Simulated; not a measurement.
# C3GaN3: one molecule under many settings, part 2 of 2

Gaussian basis; the settings change from run to run. Earlier steps stand in the parts before.

## Step 7: revPBE0/def2-SVP

Set apart from the defaults: a grid of angular degree 11.

Input file in.yaml:

```yaml
crystal:
  periodic: [false, false, false]
  atoms:
    - {symbol: N, position_ang: [0.950186, -2.511045, 1.471590]}
    - {symbol: C, position_ang: [0.592679, -1.566301, 0.917560]}
    - {symbol: Ga, position_ang: [0.000291, -0.000203, -0.000325]}
    - {symbol: C, position_ang: [-1.275250, -0.146657, -1.413702]}
    - {symbol: N, position_ang: [-2.045429, -0.234730, -2.265972]}
    - {symbol: C, position_ang: [0.682988, 1.712684, 0.495690]}
    - {symbol: N, position_ang: [1.094535, 2.746242, 0.795169]}
basis:
  gaussian: {orbitals: def2-SVP, final_grid: {core_spheres: 5, valence_spheres: 4, degree: 11}}
hamiltonian: {xc: {name: revPBE0}}
```

The run is started by

```
dft run in.yaml --threads 4 --pin off --events-out ev --progress --plain --max-ram 10444MiB
```

The log of the run:

```text
Functional definition: revPBE0
  name "revPBE0"
  cite "Zhang & Yang, Phys. Rev. Lett. 80, 890 (1998) doi:10.1103/PhysRevLett.80.890"
  cite "Adamo & Barone, J. Chem. Phys. 110, 6158 (1999) doi:10.1063/1.478522"
  cite "Perdew, Burke & Ernzerhof, Phys. Rev. Lett. 77, 3865 (1996) doi:10.1103/PhysRevLett.77.3865"
  parameter a = 0.25
  parameter kappa = 1.245
  parameter beta = 0.06672455060314922
  exchange = (1 - a)*pbe_x(kappa = kappa, mu = beta*pi^2/3) + a*exact_x
  correlation = pbe_c(beta = beta)
1183 factors; integrals over basis functions are off by at most 5.3e-4 eV
mean field evaluation 1: about -59927.2488 eV, gradient 6.6e1 eV
mean field evaluation 2: about -59895.0295 eV, gradient 1.3e2 eV
mean field evaluation 4: about -59936.8101 eV, gradient 7.9e0 eV
mean field evaluation 8: about -59937.1396 eV, gradient 1.1e0 eV
mean field evaluation 16: about -59937.1427 eV, gradient 9.8e-5 eV
mean field -59937.14270208 eV, -2202.6493674468 hartree, gradient 8.1e-5 eV, S^2 0.000000; 0 other end points of the search recorded, 0 dependent functions left out
reference -59937.14274598 eV, -2202.6493690604 hartree; 35, 35 occupied and 81, 81 virtual orbitals, 1183 factors
Total energy: -59937.14274598 eV, -2202.6493690604 hartree
```

Wall time 0.9 s (4 threads of AMD EPYC 7R43, shared host); peak memory 0.25 GiB.

## Step 8: wB97X/cc-pVTZ-DK

Set apart from the defaults: coordinates scaled by 1.25, high accuracy.

Input file in.yaml:

```yaml
crystal:
  periodic: [false, false, false]
  atoms:
    - {symbol: N, position_ang: [1.187733, -3.138807, 1.839488]}
    - {symbol: C, position_ang: [0.740849, -1.957877, 1.146950]}
    - {symbol: Ga, position_ang: [0.000364, -0.000253, -0.000407]}
    - {symbol: C, position_ang: [-1.594062, -0.183321, -1.767128]}
    - {symbol: N, position_ang: [-2.556787, -0.293412, -2.832465]}
    - {symbol: C, position_ang: [0.853736, 2.140855, 0.619613]}
    - {symbol: N, position_ang: [1.368168, 3.432802, 0.993961]}
basis:
  gaussian: {orbitals: cc-pVTZ-DK}
hamiltonian: {xc: {name: wB97X}}
accuracy: high
```

The command is unchanged.

The log of the run:

```text
Functional definition: wB97X
  name "wB97X"
  cite "Chai & Head-Gordon, J. Chem. Phys. 128, 084106 (2008) doi:10.1063/1.2834918"
  cite "Becke, J. Chem. Phys. 107, 8554 (1997) doi:10.1063/1.475007"
  parameter omega = 0.3/bohr
  parameter cx = 0.157706
  parameter cx1 = 0.726479
  parameter cx2 = 1.04760
  parameter cx3 = -5.70635
  parameter cx4 = 13.2794
  parameter css1 = -4.33879
  parameter css2 = 18.2308
  parameter css3 = -31.7430
  parameter css4 = 17.2901
  parameter cos1 = 2.37031
  parameter cos2 = -11.3995
  parameter cos3 = 6.58405
  parameter cos4 = -3.78132
  # The coefficients of nought are those of the uniform gas.
  exchange = spin_sum(e_x_unif_sr(omega)*poly(b97_u_x, 1 - cx, cx1, cx2, cx3, cx4)) + cx*exact_x_sr(omega)
      + exact_x_lr(omega)
  correlation = spin_sum(e_c_pw_same_spin*poly(b97_u_same, 1, css1, css2, css3, css4))
      + integral(e_c_pw_opposite_spin*poly(b97_u_opposite, 1, cos1, cos2, cos3, cos4))
3563 factors; integrals over basis functions are off by at most 1.2e-8 eV
564 factors; integrals over basis functions are off by at most 1.6e-9 eV
mean field evaluation 1: about -60453.2623 eV, gradient 8.0e1 eV
mean field evaluation 2: about -60368.2107 eV, gradient 2.0e2 eV
mean field evaluation 4: about -60467.9504 eV, gradient 6.7e0 eV
mean field evaluation 8: about -60468.1592 eV, gradient 8.4e-1 eV
mean field evaluation 16: about -60468.1633 eV, gradient 2.7e-3 eV
mean field evaluation 32: about -60468.1633 eV, gradient 7.5e-8 eV
mean field -60468.16326875 eV, -2222.1640133332 hartree, gradient 7.5e-8 eV, S^2 0.000000; 0 other end points of the search recorded, 0 dependent functions left out
reference -60468.16326548 eV, -2222.1640132134 hartree; 35, 35 occupied and 188, 188 virtual orbitals, 3563 factors
Total energy: -60468.16326548 eV, -2222.1640132134 hartree
Relativity: scalar
```

Wall time 19 s (4 threads of AMD EPYC 7R43, shared host); peak memory 1.6 GiB.

## Step 9: B3LYP/def2-TZVP

This run has density fitting with cc-pVTZ-jkfit.

Input file in.yaml:

```yaml
crystal:
  periodic: [false, false, false]
  atoms:
    - {symbol: N, position_ang: [0.950186, -2.511045, 1.471590]}
    - {symbol: C, position_ang: [0.592679, -1.566301, 0.917560]}
    - {symbol: Ga, position_ang: [0.000291, -0.000203, -0.000325]}
    - {symbol: C, position_ang: [-1.275250, -0.146657, -1.413702]}
    - {symbol: N, position_ang: [-2.045429, -0.234730, -2.265972]}
    - {symbol: C, position_ang: [0.682988, 1.712684, 0.495690]}
    - {symbol: N, position_ang: [1.094535, 2.746242, 0.795169]}
basis:
  gaussian: {orbitals: def2-TZVP, fitting: {mean_field: cc-pVTZ-jkfit}}
hamiltonian: {xc: {name: B3LYP}}
```

Launched as before.

The log of the run:

```text
Functional definition: B3LYP
  name "B3LYP"
  cite "Stephens, Devlin, Chabalowski & Frisch, J. Phys. Chem. 98, 11623 (1994) doi:10.1021/j100096a001"
  cite "Becke, Phys. Rev. A 38, 3098 (1988) doi:10.1103/PhysRevA.38.3098"
  cite "Lee, Yang & Parr, Phys. Rev. B 37, 785 (1988) doi:10.1103/PhysRevB.37.785"
  cite "Vosko, Wilk & Nusair, Can. J. Phys. 58, 1200 (1980) doi:10.1139/p80-159"
  parameter a0 = 0.2
  parameter ax = 0.72
  parameter ac = 0.81
  exchange = (1 - a0 - ax)*slater_x + ax*b88_x + a0*exact_x
  correlation = (1 - ac)*vwn_rpa_c + ac*lyp_c
681 factors; integrals over basis functions are off by at most 5.4e-1 eV
mean field evaluation 1: about -59946.4100 eV, gradient 8.8e1 eV
mean field evaluation 2: about -59881.9757 eV, gradient 1.9e2 eV
mean field evaluation 4: about -59960.9377 eV, gradient 1.8e1 eV
mean field evaluation 8: about -59961.5044 eV, gradient 1.9e-1 eV
mean field evaluation 16: about -59961.5044 eV, gradient 6.5e-5 eV
mean field -59961.50442902 eV, -2203.5446443991 hartree, gradient 6.5e-5 eV, S^2 0.000000; 0 other end points of the search recorded, 0 dependent functions left out
reference -59961.50469660 eV, -2203.5446542324 hartree; 35, 35 occupied and 199, 199 virtual orbitals, 681 factors
Total energy: -59961.50469660 eV, -2203.5446542324 hartree
```

Run time: 2.1 s. Hardware: 4 threads of AMD EPYC 7R43, shared host; peak memory 0.41 GiB.

## Step 10: PBEsol/def2-mTZVPP

This run has D3(BJ) dispersion, the search for lower states set to light.

Changes to in.yaml since step 9:

```diff
@@ -11,3 +11,5 @@
 basis:
-  gaussian: {orbitals: def2-TZVP, fitting: {mean_field: cc-pVTZ-jkfit}}
-hamiltonian: {xc: {name: B3LYP}}
+  gaussian: {orbitals: def2-mTZVPP}
+hamiltonian: {xc: {name: PBEsol}, dispersion: d3bj}
+scf: {lower_state_search: light}
+output: {forces: true}
```

The command is unchanged.

The log of the run:

```text
Functional definition: PBEsol
  name "PBEsol"
  cite "Perdew et al., Phys. Rev. Lett. 100, 136406 (2008) doi:10.1103/PhysRevLett.100.136406"
  cite "Perdew, Burke & Ernzerhof, Phys. Rev. Lett. 77, 3865 (1996) doi:10.1103/PhysRevLett.77.3865"
  parent pbesol
  exchange = pbesol_x
  correlation = pbesol_c
1389 factors; their error is unknown
mean field evaluation 1: about -59856.4927 eV, gradient 9.6e1 eV
mean field evaluation 2: about -59693.1271 eV, gradient 2.7e2 eV
mean field evaluation 4: about -59871.9974 eV, gradient 3.5e1 eV
mean field evaluation 8: about -59874.1494 eV, gradient 5.2e-1 eV
mean field evaluation 16: about -59874.1178 eV, gradient 3.0e-4 eV
mean field -59874.11780505 eV, -2200.3332452009 hartree, gradient 3.1e-5 eV, S^2 0.000000; 0 other end points of the search recorded, 0 dependent functions left out
the calculation of the forces begins
reference -59874.11784249 eV, -2200.3332465770 hartree; 35, 35 occupied and 130, 130 virtual orbitals, 1389 factors
Total energy: -59874.19788538 eV, -2200.3361880988 hartree
Atom 0 at     0.950186    -2.511045     1.471590 Å, force     0.493668    -1.304852     0.765029 eV/Å
Atom 1 at     0.592679    -1.566301     0.917560 Å, force    -0.494133     1.306293    -0.766071 eV/Å
Atom 2 at     0.000291    -0.000203    -0.000325 Å, force    -0.000151     0.000001     0.000156 eV/Å
Atom 3 at    -1.275250    -0.146657    -1.413702 Å, force     1.064742     0.121868     1.178965 eV/Å
Atom 4 at    -2.045429    -0.234730    -2.265972 Å, force    -1.063586    -0.121837    -1.177587 eV/Å
Atom 5 at     0.682988     1.712684     0.495690 Å, force    -0.569181    -1.428990    -0.414041 eV/Å
Atom 6 at     1.094535     2.746242     0.795169 Å, force     0.568641     1.427516     0.413548 eV/Å
Dipole moment:     0.000416    -0.000290    -0.000464 e Å
```

Run time: 1.5 s. Hardware: 4 threads of AMD EPYC 7R43, shared host.

Largest force 1.593 eV/Å, dipole 0.00 D.

## Step 11: All runs side by side

| level | charge | multiplicity | geometry | functions | energy (eV) | time |
| --- | --- | --- | --- | --- | --- | --- |
| BLYP/def2-SVPD | 0 | 1 | relaxed | 158 | -59945.558 | 1.8 s |
| rPW86-PBE/pcseg-2 | 0 | 1 | relaxed | 223 | -59999.450 | 4.2 s |
| wB97X/x2c-TZVPPall | 0 | 1 | scaled | 234 | -60480.330 | 4.2 s |
| B2PLYP/def2-TZVPD | 0 | 1 | relaxed | 276 | -59945.094 | 7.5 s |
| BHLYP/aug-cc-pVTZ | 0 | 1 | relaxed | 335 | -59955.921 | 39 s |
| revPBE0/def2-SVP | 0 | 1 | relaxed | 116 | -59937.143 | 0.9 s |
| wB97X/cc-pVTZ-DK | 0 | 1 | scaled | 223 | -60468.163 | 19 s |
| B3LYP/def2-TZVP | 0 | 1 | relaxed | 234 | -59961.505 | 2.1 s |
| PBEsol/def2-mTZVPP | 0 | 1 | relaxed | 165 | -59874.198 | 1.5 s |

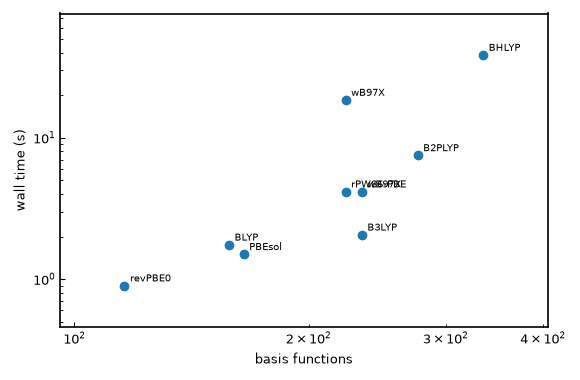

Wall time against the number of basis functions (shared host).

## Step 12: Summary of results

The summary covers parts 1 to 2.

| quantity | value |
| --- | --- |
| runs | 9 |
| quickest | revPBE0/def2-SVP, 0.9 s |
| slowest | BHLYP/aug-cc-pVTZ, 39 s |
| spread of total energies, same state and geometry | 125.3 eV |
| dipole, same state and geometry | 0.00 to 0.00 D |

What this shows: BHLYP/aug-cc-pVTZ took 43 times as long as revPBE0/def2-SVP. The jobs differ in tasks and options as well as level. The totals spread over 125 eV; they can't be compared across methods or bases. At the PBE0-D4/def2-TZVP geometry and in the same state, runs without warnings or point charges leave forces up to 2.52 eV/Å (BLYP/def2-SVPD), against 6.2 eV/Å where the atoms were moved.
